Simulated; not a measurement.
**Single-point calculation of Ti3O5 (part 1 of 2)**

- system: Ti3O5 (Cm, 16 atoms in the cell)
- method: DFT PBE+U, scalar-relativistic, plane waves, PAW, Ueff = 3 eV on Ti d, spin-polarised

The structure derives from a Materials Project entry. Figures and captions count atoms from 1; the log counts them from 0 in places.

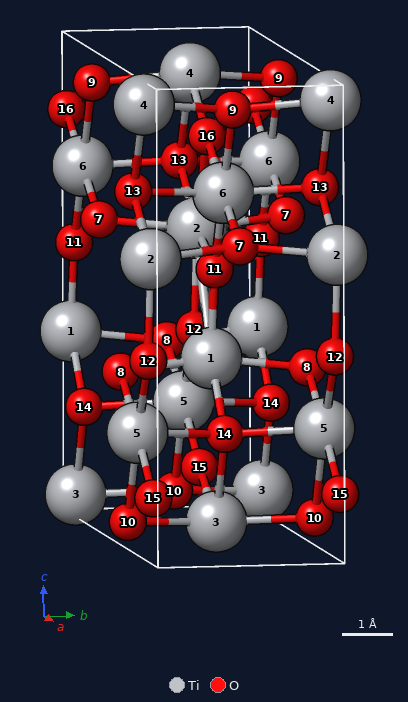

**Figure 1.** The input geometry (ball-and-stick view of the cell 2 times as large as that of the calculation, set on its symmetry axes, seen slightly off an axis; atoms are numbered from 1 in the order of the input). An atom can appear more than once, as a periodic image.

**Results in brief**

- outcome: converged
- space group (tolerance 0.01 Å): Cm (8)
- electrons treated: 132
- free energy: −20680.1139 eV
- Fermi energy: 10.367 eV
- gap on the k-point mesh: 0.55 eV
- net moment of the cell: 0.00 μB
- integrated absolute moment: 4.11 μB
- pressure: 0.52 GPa
- largest force (length of the vector): 0.750 eV/Å
- hardware: 8 threads of Arm Neoverse N1, 98 GiB of memory available, shared host
- wall time: 5 min (CPU time 38 min)
- peak memory: 2.2 GiB

**Remarks**

Warnings of the run: the state was not tested for a lower one.

**The input**
```yaml
crystal:
  lattice:
    - [5.0836749758, -1.9296735273, 0.0074016502]
    - [5.0836749758, 1.9296735273, 0.0074016502]
    - [-0.1819766134, 0.0, 9.7568623733]
  atoms:
    - { symbol: Ti, position: [0.9177907491, 0.9177907491, 0.6170496775], spin: 1.0 }
    - { symbol: Ti, position: [0.0685032079, 0.0685032079, 0.3629736814], spin: 1.0 }
    - { symbol: Ti, position: [0.8701890935, 0.8701890935, 0.9528621827], spin: -1.0 }
    - { symbol: Ti, position: [0.1350318823, 0.1350318823, 0.0478697532], spin: -1.0 }
    - { symbol: Ti, position: [0.2139070733, 0.2139070733, 0.7436519735], spin: 1.0 }
    - { symbol: Ti, position: [0.7860112891, 0.7860112891, 0.2552456639], spin: 1.0 }
    - { symbol: O, position: [0.6113628369, 0.6113628369, 0.3462415346] }
    - { symbol: O, position: [0.3893105765, 0.3893105765, 0.6371557863] }
    - { symbol: O, position: [0.6843299543, 0.6843299543, 0.0688351404] }
    - { symbol: O, position: [0.3181494922, 0.3181494922, 0.9426788927] }
    - { symbol: O, position: [0.8789218937, 0.8789218937, 0.4267196309] }
    - { symbol: O, position: [0.0964256507, 0.0964256507, 0.5789241233] }
    - { symbol: O, position: [0.2493826448, 0.2493826448, 0.2434471768] }
    - { symbol: O, position: [0.77805335, 0.77805335, 0.7584641153] }
    - { symbol: O, position: [0.0461977116, 0.0461977116, 0.8602809203] }
    - { symbol: O, position: [0.9564325941, 0.9564325941, 0.1575997465] }
basis:
  ecutwfc: 420
  ecutrho_ratio: 4
kpoints:
  mp_grid: { grid: [4, 4, 2] }
hamiltonian:
  xc: pbe
  hubbard: { sites: [{ species: Ti, l: d, u_eff: 3.0 }] }
scf:
  occupations: { method: gaussian, width: 0.05 }
output:
  forces: true
  stress: true
  eigenvalues: true
  populations: true
  hubbard: { sites: [{ species: Ti, l: d }] }
magnetization:
  spin_polarized: true
```

Run as:
```bash
dft run input.yaml --threads 8 --pin off --max-ram 22528MiB --backend cpu --events-out ev --progress --plain --runs-dir out
```

**The program's output**
```
Ti: projections on atomic orbitals take those of the free atom [Ne] 3s2 3p6 3d2 4s2, of charge +0.00 (hamiltonian.pseudopotentials.projection_atoms); the dataset's partial waves leave at most 4.1e-7 of an orbital's norm unspanned inside its sphere
O: projections on atomic orbitals take those of the free atom [He] 2s2 2p4, of charge +0.00 (hamiltonian.pseudopotentials.projection_atoms); the dataset's partial waves leave at most 1.9e-8 of an orbital's norm unspanned inside its sphere
Engine: dft, aarch64-unknown-linux-gnu
Pseudopotentials: kind: paw
Pseudopotential: Ti, paw, valence charge 12, recommended cutoff 420 eV (normal), Ti.paw
Pseudopotential: O, paw, valence charge 6, recommended cutoff 420 eV (normal), O.paw
Functional definition: PBE
  parameter kappa = 0.804
  parameter beta = 0.06672455060314922
  exchange = pbe_x(kappa = kappa, mu = beta*pi^2/3)
  correlation = pbe_c(beta = beta)
Crystal: 16 atoms, lattice volume = 191.432 Å³
Basis set: ecut = 420 eV, 3739 PW (Γ), exchange–correlation on 80×80×144 points (8 copies of the dense FFT grid, shifted against one another)
Bands: 85, of which v1, the nominal top of the filled ones, is band 66 counted from 1 (65 counted from 0)
Symmetry: 2 space group operations
Space group: Cm (ITA 8), of the structure as read, at distance tolerance 5.8e-5 Å
Magnetic group: BNS 8.32 (UNI 39), of the structure as read, at distance tolerance 5.8e-5 Å
k-points: 14 of 32 (time reversal used)
Non-local potential: Ti, projectors of the file, l = 0: 3, l = 1: 2, l = 2: 3, l = 3: 1
Non-local potential: O, projectors of the file, l = 0: 2, l = 1: 2, l = 2: 1
PAW form: soft (Blöchl's): semilocal exchange-correlation on the pseudo side does not see the compensation charge
PAW one-centre angular grid: Ti, 590 points (default); XC on 64 Gauss nodes
PAW one-centre angular grid: O, 110 points (default); XC on 64 Gauss nodes
Initial density: superposition of atomic densities (chi_scale 0.1, normalization cell, long waves kept (reshape's long-wave potential 0.40 eV rms))
Starting moments: Σ|m| = 6 μB on 6 of 16 sites
Initial wavefunctions: pseudopotential atomic-orbital guess
Functional: x = pbe(κ = 0.804, μ = 0.2195149727645171), c = pbe(β = 0.06672455060314922)
SCF iter   1: F=—  HF=-20679.536099 eV  |F-HF|=—  |Δ(HF+E_count)|=         —  Δρ=5.66e-2 (↑5.66e-2 ↓5.18e-2)  dr2=3.46e1  dr2_m=2.12e0  M=-2.236 μB ∫|m|=4.215 μB  β_m=0.30  ethr=3.10e-3  ⟨swp⟩=4.9  Hψ=8925  notcnv=0  defer=7
preconditioner: auto → Kerker (q_TF=auto, 2.564 Å⁻¹)  [metal: Δε(μ)=0.025 eV  Ē_g=9.944 eV  σ=0.050 eV  W_gap=0.27  n_scr=56 (ndim 8)  ℏωp=24.6 eV  f_vac=0.004  D(μ)=10.79/eV (n_scr^D=104)]
spin=Collinear: Kerker preconditioning applied to the charge; magnetization (m = ρ↑ − ρ↓) channel mixes plain (no charge-response kernel on spin).
SCF iter   2: F=—  HF=-20678.701991 eV  |F-HF|=—  |Δ(HF+E_count)|=   8.34e-1  Δρ=3.91e-2 (↑3.91e-2 ↓3.83e-2)  dr2=9.67e0  dr2_m=1.06e0  M=1.422 μB ∫|m|=4.636 μB  β_m=0.30  ethr=3.10e-3  ⟨swp⟩=2.3  Hψ=4261  notcnv=0  defer=326
SCF iter   3: F=—  HF=-20678.738275 eV  |F-HF|=—  |Δ(HF+E_count)|=   3.63e-2  Δρ=2.61e-2 (↑2.61e-2 ↓2.46e-2)  dr2=6.77e0  dr2_m=4.93e-1  M=-0.766 μB ∫|m|=4.447 μB  β_m=0.30  ethr=3.10e-3  ⟨swp⟩=2.8  Hψ=4072  notcnv=0  defer=362
SCF iter   4: F=—  HF=-20678.674299 eV  |F-HF|=—  |Δ(HF+E_count)|=   6.40e-2  Δρ=2.32e-2 (↑1.35e-2 ↓2.32e-2)  dr2=3.20e0  dr2_m=2.78e-1  M=-0.020 μB ∫|m|=4.410 μB  β_m=0.30  ethr=3.10e-3  ⟨swp⟩=2.6  Hψ=3015  notcnv=0  defer=313
SCF iter   5: F=—  HF=-20678.691493 eV  |F-HF|=—  |Δ(HF+E_count)|=   1.72e-2  Δρ=1.33e-2 (↑1.33e-2 ↓1.11e-2)  dr2=8.68e-1  dr2_m=1.53e-1  M=0.098 μB ∫|m|=4.417 μB  β_m=0.30  ethr=2.42e-3  ⟨swp⟩=2.5  Hψ=2784  notcnv=0  defer=326
SCF iter   6: F=—  HF=-20678.819619 eV  |F-HF|=—  |Δ(HF+E_count)|=   1.28e-1  Δρ=1.32e-2 (↑1.32e-2 ↓1.00e-2)  dr2=4.58e-1  dr2_m=1.52e-1  M=0.214 μB ∫|m|=4.406 μB  β_m=0.30  ethr=6.58e-4  ⟨swp⟩=3.3  Hψ=3514  notcnv=0  defer=325
SCF iter   7: F=—  HF=-20679.076293 eV  |F-HF|=—  |Δ(HF+E_count)|=   2.57e-1  Δρ=1.36e-2 (↑1.00e-2 ↓1.36e-2)  dr2=6.10e-1  dr2_m=1.56e-1  M=0.290 μB ∫|m|=4.390 μB  β_m=0.30  ethr=3.47e-4  ⟨swp⟩=2.9  Hψ=3656  notcnv=0  defer=349
SCF iter   8: F=—  HF=-20679.271514 eV  |F-HF|=—  |Δ(HF+E_count)|=   1.95e-1  Δρ=9.49e-3 (↑9.49e-3 ↓9.32e-3)  dr2=2.47e-1  dr2_m=1.12e-1  M=0.406 μB ∫|m|=4.378 μB  β_m=0.30  ethr=3.47e-4  ⟨swp⟩=2.5  Hψ=2756  notcnv=0  defer=347
SCF iter   9: F=—  HF=-20679.471783 eV  |F-HF|=—  |Δ(HF+E_count)|=   2.00e-1  Δρ=1.12e-2 (↑5.05e-3 ↓1.12e-2)  dr2=3.94e-1  dr2_m=7.09e-2  M=0.230 μB ∫|m|=4.360 μB  β_m=0.30  ethr=1.87e-4  ⟨swp⟩=2.9  Hψ=4551  notcnv=0  defer=355
Mixer restart at iter 9: flushing history
spin-set hold released at iteration 9 (site moments contracting): the magnetisation degrees of freedom join the quasi-Newton model from the next iteration; the mixer history was flushed
SCF iter  10: F=—  HF=-20679.568975 eV  |F-HF|=—  |Δ(HF+E_count)|=   9.72e-2  Δρ=6.77e-3 (↑6.29e-3 ↓6.77e-3)  dr2=5.40e-2  dr2_m=6.46e-2  M=0.415 μB ∫|m|=4.356 μB  β_m=0.39  ethr=1.87e-4  ⟨swp⟩=2.4  Hψ=4057  notcnv=0  defer=360
SCF iter  11: F=—  HF=-20679.716396 eV  |F-HF|=—  |Δ(HF+E_count)|=   1.47e-1  Δρ=6.70e-3 (↑4.89e-3 ↓6.70e-3)  dr2=5.01e-2  dr2_m=4.59e-2  M=0.474 μB ∫|m|=4.343 μB  β_m=0.23  ethr=4.09e-5  ⟨swp⟩=2.2  Hψ=2958  notcnv=0  defer=358
SCF iter  12: F=—  HF=-20679.818536 eV  |F-HF|=—  |Δ(HF+E_count)|=   1.02e-1  Δρ=6.33e-3 (↑4.32e-3 ↓6.33e-3)  dr2=5.23e-2  dr2_m=3.65e-2  M=0.384 μB ∫|m|=4.318 μB  β_m=0.71  ethr=3.80e-5  ⟨swp⟩=2.1  Hψ=3187  notcnv=0  defer=358
SCF iter  13: F=—  HF=-20680.022705 eV  |F-HF|=—  |Δ(HF+E_count)|=   2.04e-1  Δρ=7.45e-3 (↑6.14e-3 ↓7.45e-3)  dr2=3.25e-1  dr2_m=4.54e-2  M=0.005 μB ∫|m|=4.255 μB  β_m=0.92  ethr=3.80e-5  ⟨swp⟩=3.0  Hψ=4414  notcnv=0  defer=349
SCF iter  14: F=—  HF=-20680.093281 eV  |F-HF|=—  |Δ(HF+E_count)|=   7.06e-2  Δρ=4.22e-3 (↑4.22e-3 ↓3.81e-3)  dr2=1.42e-1  dr2_m=7.37e-3  M=0.000 μB ∫|m|=4.198 μB  β_m=0.85  ethr=3.80e-5  ⟨swp⟩=3.8  Hψ=5237  notcnv=0  defer=321
SCF iter  15: F=—  HF=-20680.086639 eV  |F-HF|=—  |Δ(HF+E_count)|=   6.64e-3  Δρ=1.90e-3 (↑1.24e-3 ↓1.90e-3)  dr2=4.60e-2  dr2_m=1.83e-3  M=0.000 μB ∫|m|=4.181 μB  β_m=0.92  ethr=3.80e-5  ⟨swp⟩=3.2  Hψ=4283  notcnv=0  defer=322
SCF iter  16: F=—  HF=-20680.085511 eV  |F-HF|=—  |Δ(HF+E_count)|=   1.13e-3  Δρ=1.53e-3 (↑1.38e-3 ↓1.53e-3)  dr2=2.77e-2  dr2_m=9.03e-4  M=0.000 μB ∫|m|=4.163 μB  β_m=0.86  ethr=3.48e-5  ⟨swp⟩=2.8  Hψ=3668  notcnv=0  defer=324
SCF iter  17: F=—  HF=-20680.085103 eV  |F-HF|=—  |Δ(HF+E_count)|=   4.09e-4  Δρ=1.56e-3 (↑1.30e-3 ↓1.56e-3)  dr2=2.91e-2  dr2_m=1.57e-3  M=0.000 μB ∫|m|=4.168 μB  β_m=0.75  ethr=2.10e-5  ⟨swp⟩=2.5  Hψ=3806  notcnv=0  defer=332
SCF iter  18: F=—  HF=-20680.083684 eV  |F-HF|=—  |Δ(HF+E_count)|=   1.42e-3  Δρ=1.34e-3 (↑1.03e-3 ↓1.34e-3)  dr2=1.64e-2  dr2_m=1.25e-3  M=0.000 μB ∫|m|=4.169 μB  β_m=0.74  ethr=2.10e-5  ⟨swp⟩=2.0  Hψ=2275  notcnv=0  defer=332
SCF iter  19: F=—  HF=-20680.084697 eV  |F-HF|=—  |Δ(HF+E_count)|=   1.01e-3  Δρ=4.77e-4 (↑2.65e-4 ↓4.77e-4)  dr2=1.28e-3  dr2_m=1.16e-4  M=0.000 μB ∫|m|=4.166 μB  β_m=0.87  ethr=1.24e-5  ⟨swp⟩=2.5  Hψ=3485  notcnv=0  defer=330
SCF iter  20: F=—  HF=-20680.085371 eV  |F-HF|=—  |Δ(HF+E_count)|=   6.74e-4  Δρ=4.57e-4 (↑3.72e-4 ↓4.57e-4)  dr2=9.74e-4  dr2_m=1.03e-4  M=0.000 μB ∫|m|=4.171 μB  β_m=0.91  ethr=9.66e-7  ⟨swp⟩=2.2  Hψ=4180  notcnv=0  defer=322
SCF iter  21: F=—  HF=-20680.085909 eV  |F-HF|=—  |Δ(HF+E_count)|=   5.38e-4  Δρ=2.78e-4 (↑1.68e-4 ↓2.78e-4)  dr2=2.57e-4  dr2_m=2.46e-5  M=0.000 μB ∫|m|=4.175 μB  β_m=0.96  ethr=7.38e-7  ⟨swp⟩=2.2  Hψ=3844  notcnv=0  defer=316
SCF iter  22: F=—  HF=-20680.086146 eV  |F-HF|=—  |Δ(HF+E_count)|=   2.37e-4  Δρ=2.26e-4 (↑1.45e-4 ↓2.26e-4)  dr2=2.14e-4  dr2_m=1.48e-5  M=0.000 μB ∫|m|=4.175 μB  β_m=0.98  ethr=1.94e-7  ⟨swp⟩=2.3  Hψ=3980  notcnv=0  defer=311
SCF iter  23: F=—  HF=-20680.086387 eV  |F-HF|=—  |Δ(HF+E_count)|=   2.41e-4  Δρ=1.70e-4 (↑8.38e-5 ↓1.70e-4)  dr2=9.70e-5  dr2_m=9.96e-6  M=0.000 μB ∫|m|=4.175 μB  β_m=0.99  ethr=1.62e-7  ⟨swp⟩=2.4  Hψ=3812  notcnv=0  defer=311
SCF iter  24: F=—  HF=-20680.086596 eV  |F-HF|=—  |Δ(HF+E_count)|=   2.09e-4  Δρ=1.36e-4 (↑8.74e-5 ↓1.36e-4)  dr2=7.23e-5  dr2_m=5.46e-6  M=0.000 μB ∫|m|=4.175 μB  β_m=0.70  ethr=7.35e-8  ⟨swp⟩=2.2  Hψ=4002  notcnv=0  defer=311
SCF iter  25: F=—  HF=-20680.086743 eV  |F-HF|=—  |Δ(HF+E_count)|=   1.47e-4  Δρ=8.12e-5 (↑5.34e-5 ↓8.12e-5)  dr2=3.13e-5  dr2_m=2.22e-6  M=0.000 μB ∫|m|=4.174 μB  β_m=0.92  ethr=5.48e-8  ⟨swp⟩=2.6  Hψ=3899  notcnv=0  defer=311
SCF iter  26: F=—  HF=-20680.086816 eV  |F-HF|=—  |Δ(HF+E_count)|=   7.24e-5  Δρ=6.95e-5 (↑4.77e-5 ↓6.95e-5)  dr2=2.52e-5  dr2_m=1.24e-6  M=0.000 μB ∫|m|=4.174 μB  β_m=0.96  ethr=2.37e-8  ⟨swp⟩=2.7  Hψ=4097  notcnv=0  defer=311
SCF iter  27: F=—  HF=-20680.086835 eV  |F-HF|=—  |Δ(HF+E_count)|=   1.90e-5  Δρ=3.78e-5 (↑3.18e-5 ↓3.78e-5)  dr2=7.93e-6  dr2_m=4.05e-7  M=0.000 μB ∫|m|=4.174 μB  β_m=0.88  ethr=1.91e-8  ⟨swp⟩=2.4  Hψ=3941  notcnv=0  defer=311
SCF iter  28: F=—  HF=-20680.086837 eV  |F-HF|=—  |Δ(HF+E_count)|=   2.01e-6  Δρ=1.93e-5 (↑1.93e-5 ↓1.42e-5)  dr2=2.06e-6  dr2_m=1.31e-7  M=0.000 μB ∫|m|=4.174 μB  β_m=0.94  ethr=6.01e-9  ⟨swp⟩=2.2  Hψ=3912  notcnv=0  defer=311
SCF iter  29: F=—  HF=-20680.086838 eV  |F-HF|=—  |Δ(HF+E_count)|=   1.75e-6  Δρ=1.74e-5 (↑1.74e-5 ↓1.74e-5)  dr2=2.21e-6  dr2_m=5.46e-8  M=0.000 μB ∫|m|=4.175 μB  β_m=0.84  ethr=1.56e-9  ⟨swp⟩=2.4  Hψ=3934  notcnv=0  defer=312
SCF iter  30: F=—  HF=-20680.086838 eV  |F-HF|=—  |Δ(HF+E_count)|=   7.54e-8  Δρ=1.10e-5 (↑1.10e-5 ↓7.01e-6)  dr2=7.85e-7  dr2_m=3.86e-8  M=0.000 μB ∫|m|=4.175 μB  β_m=0.92  ethr=1.56e-9  ⟨swp⟩=2.0  Hψ=3721  notcnv=0  defer=312
SCF iter  31: F=—  HF=-20680.086839 eV  |F-HF|=—  |Δ(HF+E_count)|=   6.65e-7  Δρ=8.14e-6 (↑8.14e-6 ↓6.42e-6)  dr2=3.70e-7  dr2_m=2.11e-8  M=0.000 μB ∫|m|=4.175 μB  β_m=0.96  ethr=5.94e-10  ⟨swp⟩=2.2  Hψ=3807  notcnv=0  defer=312
SCF iter  32: F=—  HF=-20680.086839 eV  |F-HF|=—  |Δ(HF+E_count)|=   3.35e-7  Δρ=6.70e-6 (↑6.70e-6 ↓5.64e-6)  dr2=2.62e-7  dr2_m=1.12e-8  M=0.000 μB ∫|m|=4.175 μB  β_m=0.94  ethr=2.81e-10  ⟨swp⟩=2.5  Hψ=3842  notcnv=0  defer=312
SCF iter  33: F=—  HF=-20680.086840 eV  |F-HF|=—  |Δ(HF+E_count)|=   2.30e-7  Δρ=5.11e-6 (↑5.11e-6 ↓4.50e-6)  dr2=1.47e-7  dr2_m=3.78e-9  M=0.000 μB ∫|m|=4.175 μB  β_m=0.86  ethr=1.98e-10  ⟨swp⟩=2.7  Hψ=3848  notcnv=0  defer=312
SCF iter  34: F=-20680.086840 eV  HF=-20680.086840 eV  |F-HF|=1.47e-8  |Δ(HF+E_count)|=   4.66e-8  Δρ=3.17e-6 (↑3.17e-6 ↓2.92e-6)  dr2=7.16e-8  dr2_m=1.96e-9  M=0.000 μB ∫|m|=4.175 μB  ethr=7.58e-11  ⟨swp⟩=11.9  Hψ=10459  notcnv=0
SCF 1 converged in 34 iterations: F = -20680.086840 eV  dr2 = 7.16e-8
  greatest PAW one-centre occupation: 0.999 electrons in one spin orbital (limit 2), on the Ti atom at site 5 (counted from 0), in its partial waves of l = 0
Symmetry: 1 space group operations
k-points: 20 of 32 (time reversal used)
Initial density: read from a saved state, or passed on in memory by an earlier SCF of this step, an earlier step, the calling program or the single point that the run made first
Starting moments: Σ|m| = 6 μB on 6 of 16 sites; this step starts from the density that it was given
Initial wavefunctions: those read from a saved state, or passed on in memory by an earlier step or the calling program
iter 1 solved again at ethr=5.43e-11 eV; its pass at ethr=7.58e-7 eV (dr2=7.16e-8 eV) is discarded
SCF iter   1: F=—  HF=-20680.086840 eV  |F-HF|=—  |Δ(HF+E_count)|=         —  Δρ=3.17e-6 (↑3.17e-6 ↓2.93e-6)  dr2=7.16e-8  dr2_m=1.96e-9  M=0.000 μB ∫|m|=4.175 μB  ethr=5.43e-11  ⟨swp⟩=1.0  Hψ=16008  notcnv=0
preconditioner: auto → Resta (q_TF=auto, 2.564 Å⁻¹)  ε∞=6.9  [insulator: Δε(μ)=0.495 eV  Ē_g=10.132 eV  σ=0.050 eV  W_gap=1.00  n_scr=56 (ndim 8)  ℏωp=24.6 eV  f_vac=0.096  D(μ)=0.00/eV (n_scr^D=0)  ε∞_Penn≈6.9]
spin=Collinear: Resta preconditioning applied to the charge; magnetization (m = ρ↑ − ρ↓) channel mixes plain (no charge-response kernel on spin).
SCF iter   2: F=—  HF=-20680.087092 eV  |F-HF|=—  |Δ(HF+E_count)|=   2.53e-4  Δρ=1.61e-4 (↑1.61e-4 ↓1.05e-4)  dr2=6.29e-5  dr2_m=6.34e-6  M=0.000 μB ∫|m|=4.174 μB  ethr=7.58e-7  ⟨swp⟩=1.0  Hψ=11669  notcnv=0
SCF iter   3: F=—  HF=-20680.107758 eV  |F-HF|=—  |Δ(HF+E_count)|=   2.07e-2  Δρ=5.94e-4 (↑5.94e-4 ↓5.04e-4)  dr2=1.36e-3  dr2_m=1.39e-4  M=0.000 μB ∫|m|=4.148 μB  ethr=6.59e-8  ⟨swp⟩=1.0  Hψ=14734  notcnv=0
SCF iter   4: F=—  HF=-20680.113792 eV  |F-HF|=—  |Δ(HF+E_count)|=   6.03e-3  Δρ=1.92e-4 (↑1.50e-4 ↓1.92e-4)  dr2=2.65e-4  dr2_m=9.65e-6  M=0.000 μB ∫|m|=4.138 μB  ethr=7.58e-7  ⟨swp⟩=1.0  Hψ=10119  notcnv=0
SCF iter   5: F=—  HF=-20680.113828 eV  |F-HF|=—  |Δ(HF+E_count)|=   3.54e-5  Δρ=5.35e-5 (↑4.59e-5 ↓5.35e-5)  dr2=2.68e-5  dr2_m=7.66e-7  M=0.000 μB ∫|m|=4.137 μB  ethr=2.28e-7  ⟨swp⟩=1.0  Hψ=9358  notcnv=0
SCF iter   6: F=—  HF=-20680.113859 eV  |F-HF|=—  |Δ(HF+E_count)|=   3.09e-5  Δρ=2.61e-5 (↑2.61e-5 ↓2.38e-5)  dr2=3.88e-6  dr2_m=1.27e-7  M=0.000 μB ∫|m|=4.137 μB  ethr=2.30e-8  ⟨swp⟩=1.0  Hψ=9523  notcnv=0
SCF iter   7: F=—  HF=-20680.113865 eV  |F-HF|=—  |Δ(HF+E_count)|=   6.75e-6  Δρ=1.14e-5 (↑1.14e-5 ↓1.11e-5)  dr2=8.88e-7  dr2_m=2.33e-8  M=0.000 μB ∫|m|=4.137 μB  ethr=3.37e-9  ⟨swp⟩=1.2  Hψ=9545  notcnv=0
SCF iter   8: F=—  HF=-20680.113866 eV  |F-HF|=—  |Δ(HF+E_count)|=   3.99e-7  Δρ=4.14e-6 (↑3.82e-6 ↓4.14e-6)  dr2=1.39e-7  dr2_m=1.78e-9  M=0.000 μB ∫|m|=4.137 μB  ethr=7.60e-10  ⟨swp⟩=1.0  Hψ=9306  notcnv=0
SCF iter   9: F=-20680.113866 eV  HF=-20680.113866 eV  |F-HF|=3.77e-9  |Δ(HF+E_count)|=   1.60e-8  Δρ=1.14e-6 (↑7.26e-7 ↓1.14e-6)  dr2=5.61e-9  dr2_m=4.80e-10  M=0.000 μB ∫|m|=4.137 μB  ethr=7.58e-11  ⟨swp⟩=1.0  Hψ=8565  notcnv=0
SCF iter  10: F=-20680.113866 eV  HF=-20680.113866 eV  |F-HF|=3.73e-9  |Δ(HF+E_count)|=  6.91e-11  Δρ=1.14e-6 (↑7.20e-7 ↓1.14e-6)  dr2=5.58e-9  dr2_m=4.88e-10  M=0.000 μB ∫|m|=4.137 μB  ethr=4.25e-12  ⟨swp⟩=1.0  Hψ=10227  notcnv=0
SCF 2 converged in 10 iterations: F = -20680.113866 eV  dr2 = 5.58e-9
iter 1 solved again at ethr=4.26e-12 eV; its pass at ethr=3.10e-3 eV (dr2=5.62e-9 eV) is discarded
```
